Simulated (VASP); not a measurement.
# Electronic density of states of Ge

Germanium (Ge) in the cubic space group Fd3̄m, a = 5.663 Å. Computed with r²SCAN in VASP (9 × 9 × 9 k-points). The curves are smoothed (Gaussian, σ = 0.1 eV). Projections count the spheres around the atoms, so they don't add up to the total; percentages are shares of the projected part. Zero is the top of the valence band. Bands go on below the plot.

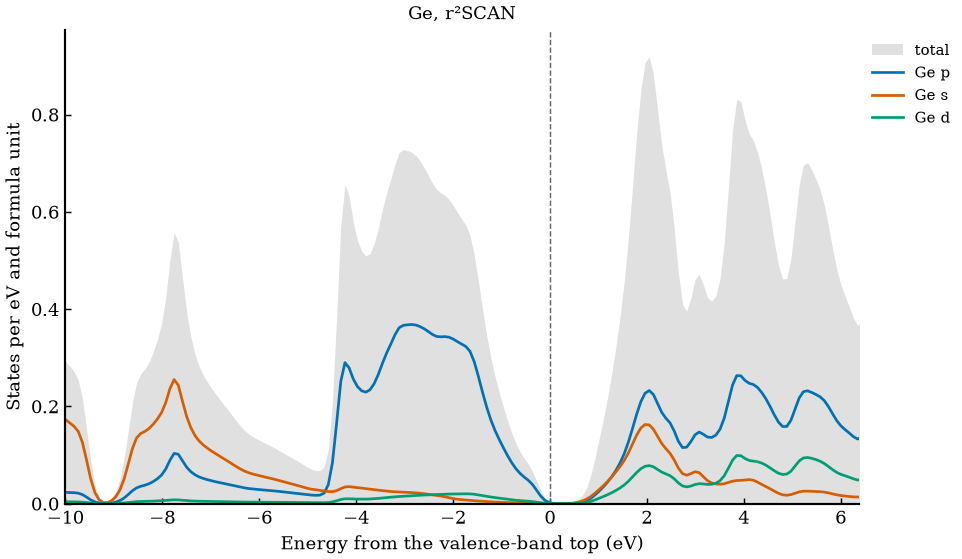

## Questions

1. How wide is the gap?
2. Where in the plot is the highest peak of filled states, and what makes it?
3. Which shell makes up most of the top of the valence band?

## Answers

1. About 0.4 eV.
2. Near −3.0 eV; almost purely Ge p (90 %).
3. Mostly Ge p (90 %), counted over the uppermost 1 eV.

r²SCAN as a rule gives too small a gap.

Measured cost: 32 s on 2 MPI ranks of Intel Xeon 6975P-C (Granite Rapids), shared host (VASP, SCF and DOS, r2SCAN, Ge, 2 atoms, k-mesh 9×9×9, cutoff 410 eV).
